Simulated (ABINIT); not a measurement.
# BN (P6_3mc): G0W0 in ABINIT against the plane-wave cutoff, part 2 of 2

Wanted: the cheapest plane-wave cutoff that holds the gap of BN (P6_3mc).

ABINIT 10.8.3; PBEsol and many-body steps on it, plane waves. Known limits of the many-body steps: not at the basis limit; coarse k mesh.

So far. Step 5 (Empty states on the mesh, 3×3×2 mesh, 21 bands): On this mesh the gap is 5.040 eV. Step 6 (Screening, 3×3×2 mesh, 17 bands, screening to 106.1 eV): Local fields lower ε∞ by 4 %. On a Γ-centred mesh this coarse the value itself is usually too large, while a short band sum pulls it down.

The database entry behind the starting cell has ideal inner coordinates that were not refined, so it need not match the best structure at ambient conditions.

## 8. Screening, 3×3×2 mesh, 17 bands, screening to 106.1 eV

This step: RPA screening on PBEsol, plane waves, norm-conserving pseudopotentials.

Contents of run.abi:

```
acell 3*1.0 Angstrom
rprim 
  2.536000000002 -0.000000000000 0.000000000000
  -1.268000000000 2.196240423999 0.000000000000
  0.000000000000 0.000000000000 4.199000000000
ntypat 2
znucl 5 7
natom 4
typat 1 1 2 2
xred 
  0.666666666667 0.333333333333 0.000000000000
  0.333333333333 0.666666666667 0.500000000000
  0.666666666667 0.333333333333 0.375000000000
  0.333333333333 0.666666666667 0.875000000000
pp_dirpath "pseudos"
pseudos "B.upf, N.upf"
ecut 29
ngkpt 3 3 2
nshiftk 1
shiftk 0 0 0
kptopt 1
chksymbreak 0
istwfk *1
occopt 1
irdwfk 1
optdriver 3
nband 17
ecuteps 3.9
inclvkb 2
awtr 1
symchi 1
indata_prefix "in"
outdata_prefix "out"
tmpdata_prefix "tmp"
```

The run is started by

```bash
$ OMP_NUM_THREADS=1 mpirun -n 4 abinit run.abi > log
```

Numbers of over 12 decimals in the logs are rounded to 6 here.

Output:

```text
.Version 10.8.3 of ABINIT. v10.8.2 released Aug 2026.

 Symmetries : space group P6_3 m c (#186); Bravais hP (primitive hexag.)
[... echo of the input left out ...]
== DATASET  1 ==================================================================
-   mpi_nproc: 4, omp_nthreads: 1 (-1 if OMP is not activated)

--- !DatasetInfo
iteration_state: {dtset: 1, }
dimensions: {natom: 4, nkpt: 6, mband: 17, nsppol: 1, nspinor: 1, nspden: 1, mpw: 1184, }
cutoff_energies: {ecut:  29.0, pawecutdg:  -1.0, }
electrons: {nelect:   1.60000000E+01, charge:   0.00000000E+00, occopt:   1.00000000E+00, tsmear:   1.00000000E-02, }

 SCREENING: Calculation of the susceptibility and dielectric matrices

 Based on a program developped by R.W. Godby, V. Olevano, G. Onida, and L. Reining.
 Incorporated in ABINIT by V. Olevano, G.-M. Rignanese, and M. Torrent.
.Using double precision arithmetic ; gwpc =  8

[... cell and pseudopotentials left out ...]
--------------------------------------------------------------------------------

 ==== K-mesh for the wavefunctions ====
 Number of points in the irreducible wedge :     6
[... list of points left out ...]
 Together with 12 symmetry operations and time-reversal symmetry
 yields    18 points in the full Brillouin Zone.

 ==== Q-mesh for the screening function ====
 Number of points in the irreducible wedge :     6
[... list of points left out ...]
 Together with 12 symmetry operations and time-reversal symmetry
 yields    18 points in the full Brillouin Zone.

 setmesh: FFT mesh size selected  =    15x   15x   30
          total number of points  =         6750

 vcoul_init : cutoff-mode = AUXILIARY_FUNCTION
 q-points for optical limit:   1
     1)      0.000010    0.000020    0.000030

- screening: taking advantage of time-reversal symmetry
- Maximum band index for partially occupied states nbvw = 8
- Remaining bands to be divided among processors   nbcw = 9
- Number of bands treated by each node ~2

 Number of electrons calculated from density =   16.0000; Expected =   16.0000
 average of density, n =  0.101379
 r_s =    1.3304
 omega_plasma =   30.7135 [eV]

 calculating chi0 at frequencies [eV] :
  1    0.000000E+00    0.000000E+00
  2    0.000000E+00    3.071353E+01

--------------------------------------------------------------------------------
  q-point number  1        q = ( 0.000000, 0.000000, 0.000000) [r.l.u.]
--------------------------------------------------------------------------------
[... chi0 elements left out ...]
 For q-point:  0.000010 0.000020 0.000030
  dielectric constant =   5.1222
  dielectric constant without local fields =   5.3241

  Average fulfillment of the sum rule on Im[epsilon] for q-point    1 :     24.51  [%]
[... wings left out ...]
  q-point number  2        q = ( 0.333333, 0.000000, 0.000000) [r.l.u.]
--------------------------------------------------------------------------------
[... chi0 elements left out ...]
  Average fulfillment of the sum rule on Im[epsilon] for q-point    2 :     36.27  [%]

 [... 4 further q-points ...]
```

Elapsed: 2.9 s, on 4 MPI ranks of Arm Neoverse N1, shared host; peak memory 0.07 GiB; 11 s of CPU time.

This step gave:

```yaml
eps_infinity_with_local_fields_on_this_mesh_along_the_program_s_q_direction: 5.122
the_same_without_local_fields: 5.324
plasma_frequency: 30.71 eV
plane_waves_in_the_screening_matrix: 55
```

## 9. 29 Ha

The self-energy is evaluated for the states that the input lists, and the levels follow from it, in one-shot runs by the linearised quasiparticle equation.

This step: G0W0 on PBEsol, plane waves, norm-conserving pseudopotentials.

Changes to run.abi since step 8:

```diff
@@ -25,8 +25,17 @@
 irdwfk 1
-optdriver 3
+optdriver 4
 nband 17
+gwcalctyp 0
+ecutsigx 29
+symsigma 1
+nkptgw 2
+kptgw 
+  0.0000000000 0.0000000000 0.0000000000
+  0.3333333333 0.3333333333 0.0000000000
+bdgw 
+  7 10
+  7 11
 ecuteps 3.9
-inclvkb 2
-awtr 1
-symchi 1
+irdscr 1
+ppmodel 1
 indata_prefix "in"
```

Output:

```text
.Version 10.8.3 of ABINIT. v10.8.2 released Aug 2026.

 Symmetries : space group P6_3 m c (#186); Bravais hP (primitive hexag.)
[... echo of the input left out ...]
== DATASET  1 ==================================================================
-   mpi_nproc: 4, omp_nthreads: 1 (-1 if OMP is not activated)

--- !DatasetInfo
iteration_state: {dtset: 1, }
dimensions: {natom: 4, nkpt: 6, mband: 17, nsppol: 1, nspinor: 1, nspden: 1, mpw: 1184, }
cutoff_energies: {ecut:  29.0, pawecutdg:  -1.0, }
electrons: {nelect:   1.60000000E+01, charge:   0.00000000E+00, occopt:   1.00000000E+00, tsmear:   1.00000000E-02, }

 SIGMA: Calculation of the GW corrections

 Based on a program developped by R.W. Godby, V. Olevano, G. Onida, and L. Reining.
 Incorporated in ABINIT by V. Olevano, G.-M. Rignanese, and M. Torrent.
.Using double precision arithmetic ; gwpc =  8

[... cell and pseudopotentials left out ...]
--------------------------------------------------------------------------------

 ==== K-mesh for the wavefunctions ====
 Number of points in the irreducible wedge :     6
[... list of points left out ...]
 Together with 12 symmetry operations and time-reversal symmetry
 yields    18 points in the full Brillouin Zone.

 ==== Q-mesh for screening function ====
 Number of points in the irreducible wedge :     6
[... list of points left out ...]
 Together with 12 symmetry operations and time-reversal symmetry
 yields    18 points in the full Brillouin Zone.

 vcoul_init : cutoff-mode = AUXILIARY_FUNCTION
 q-points for optical limit:   1
     1)      0.000010    0.000020    0.000030
 setmesh: FFT mesh size selected  =    24x   24x   40
          total number of points  =        23040

 Number of electrons calculated from density =   16.0000; Expected =   16.0000
[...]
number of omega for Sigma on real axis              0
 max omega for Sigma on real axis  [eV]           0.00
 zcut for avoiding poles [eV]                     0.10

 EPSILON^-1 parameters (SCR file):
 dimension of the eps^-1 matrix on file             55
 dimension of the eps^-1 matrix used                55
 number of plane-waves for wavefunctions          1153
 number of bands                                    17
 number of q-points in IBZ                           6
 number of frequencies                               2
 number of real frequencies                          1
 number of imag frequencies                          1

 matrix elements of self-energy operator (all in [eV])

 Perturbative Calculation

--- !SelfEnergy_ee
iteration_state: {dtset: 1, }
kpoint     : [   0.000,    0.000,    0.000, ]
spin       : 1
KS_gap     :    8.441
QP_gap     :   10.960
Delta_QP_KS:    2.520
data: !SigmaeeData |
     Band     E0 <VxcDFT>   SigX SigC(E0)      Z dSigC/dE  Sig(E)    E-E0       E
        7   8.540 -18.521 -22.204   4.154   0.836  -0.196 -18.127   0.393   8.933
        8   8.540 -18.521 -22.204   4.154   0.836  -0.196 -18.127   0.393   8.933
        9  16.980 -13.575  -6.745  -3.436   0.858  -0.165 -10.662   2.913  19.894
[...]
--- !SelfEnergy_ee
iteration_state: {dtset: 1, }
kpoint     : [   0.333,    0.333,    0.000, ]
spin       : 1
KS_gap     :   10.532
QP_gap     :   13.060
Delta_QP_KS:    2.527
data: !SigmaeeData |
     Band     E0 <VxcDFT>   SigX SigC(E0)      Z dSigC/dE  Sig(E)    E-E0       E
[...]
10  22.085 -15.747  -7.518  -4.229   0.829  -0.207 -12.432   3.315  25.400
       11  22.085 -15.747  -7.518  -4.229   0.829  -0.207 -12.432   3.315  25.400

== END DATASET(S) ==============================================================
================================================================================

 -outvars: echo values of variables after computation  --------
           etotal      0.0000000000E+00
            nband          17
             nkpt           6
          spgroup         186
 [... the other variables as echoed above ...]

 Calculation completed.
```

Run time: 2.8 s. Hardware: 4 MPI ranks; peak memory 0.08 GiB; 11 s of CPU time.

Numbers from this step:

```
G0W0 gap on the points computed              : 6.923 eV
starting gap on the mesh                     : 5.029 eV
k of the valence top                         : 0, 0, 0
k of the conduction bottom                   : 0.3333, 0.3333, 0
Z at the valence top                         : 0.836
Z at the conduction bottom                   : 0.87
least direct G0W0 gap on the computed points : 10.96 eV
```

The gap on the mesh goes from 5.03 eV to 6.92 eV, a correction of +1.89 eV.

## 10. Screening, 3×3×2 mesh, 17 bands, screening to 106.1 eV

This step: RPA screening on PBEsol, plane waves, norm-conserving pseudopotentials.

Changes to run.abi since step 9:

```diff
@@ -16,3 +16,3 @@
 pseudos "B.upf, N.upf"
-ecut 29
+ecut 36
 ngkpt 3 3 2
@@ -25,17 +25,8 @@
 irdwfk 1
-optdriver 4
+optdriver 3
 nband 17
-gwcalctyp 0
-ecutsigx 29
-symsigma 1
-nkptgw 2
-kptgw 
-  0.0000000000 0.0000000000 0.0000000000
-  0.3333333333 0.3333333333 0.0000000000
-bdgw 
-  7 10
-  7 11
 ecuteps 3.9
-irdscr 1
-ppmodel 1
+inclvkb 2
+awtr 1
+symchi 1
 indata_prefix "in"
```

Output:

```text
.Version 10.8.3 of ABINIT. v10.8.2 released Aug 2026.

 Symmetries : space group P6_3 m c (#186); Bravais hP (primitive hexag.)
[... echo of the input left out ...]
== DATASET  1 ==================================================================
-   mpi_nproc: 4, omp_nthreads: 1 (-1 if OMP is not activated)

--- !DatasetInfo
iteration_state: {dtset: 1, }
dimensions: {natom: 4, nkpt: 6, mband: 17, nsppol: 1, nspinor: 1, nspden: 1, mpw: 1677, }
cutoff_energies: {ecut:  36.0, pawecutdg:  -1.0, }
[...]
--------------------------------------------------------------------------------
[... chi0 elements left out ...]
 For q-point:  0.000010 0.000020 0.000030
  dielectric constant =   5.1137
  dielectric constant without local fields =   5.3149

  Average fulfillment of the sum rule on Im[epsilon] for q-point    1 :     24.49  [%]
[... wings left out ...]
  q-point number  2        q = ( 0.333333, 0.000000, 0.000000) [r.l.u.]
--------------------------------------------------------------------------------
[... chi0 elements left out ...]
  Average fulfillment of the sum rule on Im[epsilon] for q-point    2 :     36.24  [%]

 [... 4 further q-points ...]
```

Run time: 3.1 s. Hardware: 4 MPI ranks; peak memory 0.27 GiB.

Numbers from this step:

- ε∞ with local fields, on this mesh, along the program's q direction: 5.114
- the same without local fields: 5.315
- plasma frequency: 30.71 eV
- plane waves in the screening matrix: 55

## 11. 36 Ha

This step: G0W0 on PBEsol, plane waves, norm-conserving pseudopotentials.

Changes to run.abi since step 10:

```diff
@@ -25,8 +25,17 @@
 irdwfk 1
-optdriver 3
+optdriver 4
 nband 17
+gwcalctyp 0
+ecutsigx 36
+symsigma 1
+nkptgw 2
+kptgw 
+  0.0000000000 0.0000000000 0.0000000000
+  0.3333333333 0.3333333333 0.0000000000
+bdgw 
+  7 10
+  7 11
 ecuteps 3.9
-inclvkb 2
-awtr 1
-symchi 1
+irdscr 1
+ppmodel 1
 indata_prefix "in"
```

Output:

```text
.Version 10.8.3 of ABINIT. v10.8.2 released Aug 2026.

 Symmetries : space group P6_3 m c (#186); Bravais hP (primitive hexag.)
[... echo of the input left out ...]
== DATASET  1 ==================================================================
-   mpi_nproc: 4, omp_nthreads: 1 (-1 if OMP is not activated)

--- !DatasetInfo
iteration_state: {dtset: 1, }
dimensions: {natom: 4, nkpt: 6, mband: 17, nsppol: 1, nspinor: 1, nspden: 1, mpw: 1677, }
cutoff_energies: {ecut:  36.0, pawecutdg:  -1.0, }
[...]
Band     E0 <VxcDFT>   SigX SigC(E0)      Z dSigC/dE  Sig(E)    E-E0       E
[...]
10  22.069 -15.753  -7.525  -4.228   0.829  -0.207 -12.437   3.315  25.384
       11  22.069 -15.753  -7.525  -4.228   0.829  -0.207 -12.437   3.316  25.385

== END DATASET(S) ==============================================================
================================================================================

 -outvars: echo values of variables after computation  --------
           etotal      0.0000000000E+00
            nband          17
             nkpt           6
          spgroup         186
 [... the other variables as echoed above ...]

 Calculation completed.
```

Elapsed: 3.1 s, on 4 MPI ranks; peak memory 0.24 GiB; 12 s of CPU time.

This step gave:

| Property | Result |
| --- | --- |
| G0W0 gap on the points computed | 6.938 eV |
| starting gap on the mesh | 5.041 eV |
| k of the valence top | 0, 0, 0 |
| k of the conduction bottom | 0.3333, 0.3333, 0 |
| least direct G0W0 gap on the computed points | 10.97 eV |

Against the run before, the gap moves by +0.015 eV.

## 12. Screening, 3×3×2 mesh, 17 bands, screening to 106.1 eV

This step: RPA screening on PBEsol, plane waves, norm-conserving pseudopotentials.

Changes to run.abi since step 11:

```diff
@@ -16,3 +16,3 @@
 pseudos "B.upf, N.upf"
-ecut 36
+ecut 45
 ngkpt 3 3 2
@@ -25,17 +25,8 @@
 irdwfk 1
-optdriver 4
+optdriver 3
 nband 17
-gwcalctyp 0
-ecutsigx 36
-symsigma 1
-nkptgw 2
-kptgw 
-  0.0000000000 0.0000000000 0.0000000000
-  0.3333333333 0.3333333333 0.0000000000
-bdgw 
-  7 10
-  7 11
 ecuteps 3.9
-irdscr 1
-ppmodel 1
+inclvkb 2
+awtr 1
+symchi 1
 indata_prefix "in"
```

Output:

```text
.Version 10.8.3 of ABINIT. v10.8.2 released Aug 2026.

 Symmetries : space group P6_3 m c (#186); Bravais hP (primitive hexag.)
[... echo of the input left out ...]
== DATASET  1 ==================================================================
-   mpi_nproc: 4, omp_nthreads: 1 (-1 if OMP is not activated)

--- !DatasetInfo
iteration_state: {dtset: 1, }
dimensions: {natom: 4, nkpt: 6, mband: 17, nsppol: 1, nspinor: 1, nspden: 1, mpw: 2280, }
cutoff_energies: {ecut:  45.0, pawecutdg:  -1.0, }
[...]
--------------------------------------------------------------------------------
[... chi0 elements left out ...]
 For q-point:  0.000010 0.000020 0.000030
  dielectric constant =   5.1138
  dielectric constant without local fields =   5.3150

  Average fulfillment of the sum rule on Im[epsilon] for q-point    1 :     24.49  [%]
[... wings left out ...]
  q-point number  2        q = ( 0.333333, 0.000000, 0.000000) [r.l.u.]
--------------------------------------------------------------------------------
[... chi0 elements left out ...]
  Average fulfillment of the sum rule on Im[epsilon] for q-point    2 :     36.24  [%]

 [... 4 further q-points ...]
```

It took 3.2 s on 4 MPI ranks; peak memory 0.3 GiB; 13 s of CPU time.

This step gave:

* ε∞ with local fields, on this mesh, along the program's q direction: 5.114
* the same without local fields: 5.315
* plasma frequency: 30.71 eV
* plane waves in the screening matrix: 55

## 13. 45 Ha

This step: G0W0 on PBEsol, plane waves, norm-conserving pseudopotentials.

Changes to run.abi since step 12:

```diff
@@ -25,8 +25,17 @@
 irdwfk 1
-optdriver 3
+optdriver 4
 nband 17
+gwcalctyp 0
+ecutsigx 45
+symsigma 1
+nkptgw 2
+kptgw 
+  0.0000000000 0.0000000000 0.0000000000
+  0.3333333333 0.3333333333 0.0000000000
+bdgw 
+  7 10
+  7 11
 ecuteps 3.9
-inclvkb 2
-awtr 1
-symchi 1
+irdscr 1
+ppmodel 1
 indata_prefix "in"
```

Output:

```text
.Version 10.8.3 of ABINIT. v10.8.2 released Aug 2026.

 Symmetries : space group P6_3 m c (#186); Bravais hP (primitive hexag.)
[... echo of the input left out ...]
== DATASET  1 ==================================================================
-   mpi_nproc: 4, omp_nthreads: 1 (-1 if OMP is not activated)

--- !DatasetInfo
iteration_state: {dtset: 1, }
dimensions: {natom: 4, nkpt: 6, mband: 17, nsppol: 1, nspinor: 1, nspden: 1, mpw: 2280, }
cutoff_energies: {ecut:  45.0, pawecutdg:  -1.0, }
[...]
Band     E0 <VxcDFT>   SigX SigC(E0)      Z dSigC/dE  Sig(E)    E-E0       E
[...]
10  22.067 -15.753  -7.526  -4.229   0.829  -0.207 -12.440   3.313  25.380
       11  22.067 -15.753  -7.526  -4.229   0.829  -0.207 -12.440   3.313  25.380

== END DATASET(S) ==============================================================
================================================================================

 -outvars: echo values of variables after computation  --------
           etotal      0.0000000000E+00
            nband          17
             nkpt           6
          spgroup         186
 [... the other variables as echoed above ...]

 Calculation completed.
```

Run time: 3.1 s. Hardware: 4 MPI ranks; peak memory 0.25 GiB.

This step gave:

| Item | Value |
| --- | --- |
| G0W0 gap on the points computed | 6.937 eV |
| starting gap on the mesh | 5.040 eV |
| k of the valence top | 0, 0, 0 |
| k of the conduction bottom | 0.3333, 0.3333, 0 |
| least direct G0W0 gap on the computed points | 10.97 eV |

Against the run before, the gap moves by −0.001 eV.

## 14. The runs together

Times are wall times on 4 MPI ranks of Arm Neoverse N1, shared host, good to a factor of about two. A run's time includes the screening step that it read.

| run | mesh | bands | screening cutoff (eV) | DFT gap (eV) | gap on the mesh (eV) | direct (eV) | ε∞ used | time |
| --- | --- | --- | --- | --- | --- | --- | --- | --- |
| 22 Ha | 3×3×2 | 17 | 106.1 | 4.954 | 6.846 | 10.940 | 5.16 | 5.6 s |
| 29 Ha | 3×3×2 | 17 | 106.1 | 5.029 | 6.923 | 10.961 | 5.12 | 5.7 s |
| 36 Ha | 3×3×2 | 17 | 106.1 | 5.041 | 6.938 | 10.967 | 5.11 | 6.2 s |
| 45 Ha | 3×3×2 | 17 | 106.1 | 5.040 | 6.937 | 10.966 | 5.11 | 6.3 s |

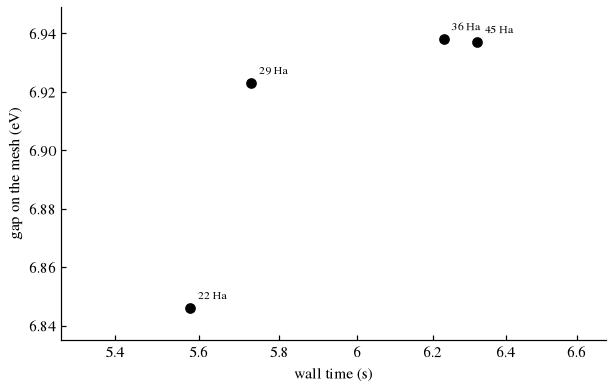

Result against wall time.

## 15. Summary of results

```yaml
22_ha: 6.846 eV
29_ha: 6.923 eV
36_ha: 6.938 eV
45_ha: 6.937 eV
known_limits: not at the basis limit; coarse k mesh
```

The setting moved: plane-wave cutoff. From 22 Ha to 45 Ha the gap moves by +0.09 eV. It holds to 0.03 eV from 29 Ha on. Bands and screening cutoff are coupled, so a series along one setting does not show full convergence. Bands and cutoff are finite, so the gap is not at the basis limit. The miss can reach some tenths of an eV and take either sign; the mesh is an error of its own. In the G0W0 runs levels were corrected at 2 k points alone, so a gap called «on the mesh» is the least over those, and an edge elsewhere would be missed. The 3×3×2 mesh is coarse for this cell, which bears on the long-range parts of exchange and screening.

[Paths, hosts, dates, memory and timing lines, banners, echoed tables and standing remarks are left out of the program output.]

[Logs are printed without paths, hosts, clocks, repeated set-up lines and the standing remarks that a program may print on its own settings, such as how far it seeks lower states.]

[Runs of the session that timed out or met a known fault of the program may be left out.]

[Hosts, paths, dates, database ids (printed as entryN), source tags and the programs' standing remarks are cut or masked in the printed files.]

[G0W0 gaps are taken among the corrected bands and points alone; a level outside them can change the order at an edge.]

[Where the unnamed code stands beside ABINIT at settings called matched, ABINIT's density can come from a denser mesh and the files from another edition; pairs whose starting gaps differed by over 0.03 eV were left out, so agreement reads better than it is.]
